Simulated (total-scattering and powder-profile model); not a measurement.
# Thermal motion in the pair distribution function of SrRh₂As₂

SrRh₂As₂ in the monoclinic space group C2/m, a = 5.703 Å, b = 5.703 Å, c = 6.770 Å and β = 114.7° (computed by DFT). G(r) was computed for X-rays from the same positions with three strengths of thermal motion, and cut at Q = 22 Å⁻¹.

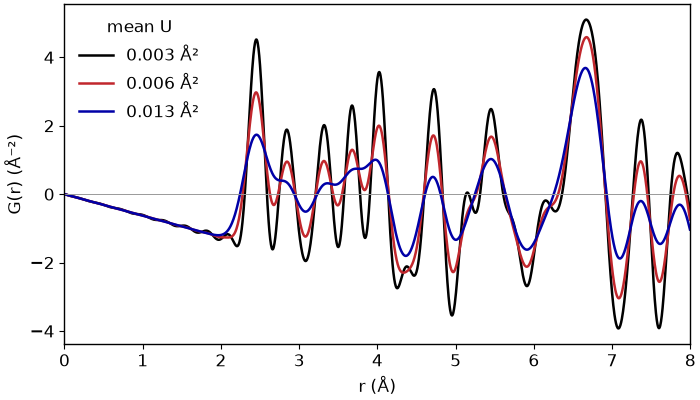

The highest peak shown, at 6.67 Å, sinks from 5.1 to 3.7 Å⁻² as the mean square displacement of the atoms (along one direction) goes from 0.003 to 0.013 Å². A pair's distance spreads by the displacements of both atoms, so its peak has the variance Uᵢ + Uⱼ; the number of pairs, and with it the area, stays. In this model the atoms move independently. Real neighbours move partly together, which keeps the first peaks sharper. Whether SrRh₂As₂ takes this structure at room conditions isn't tested here.
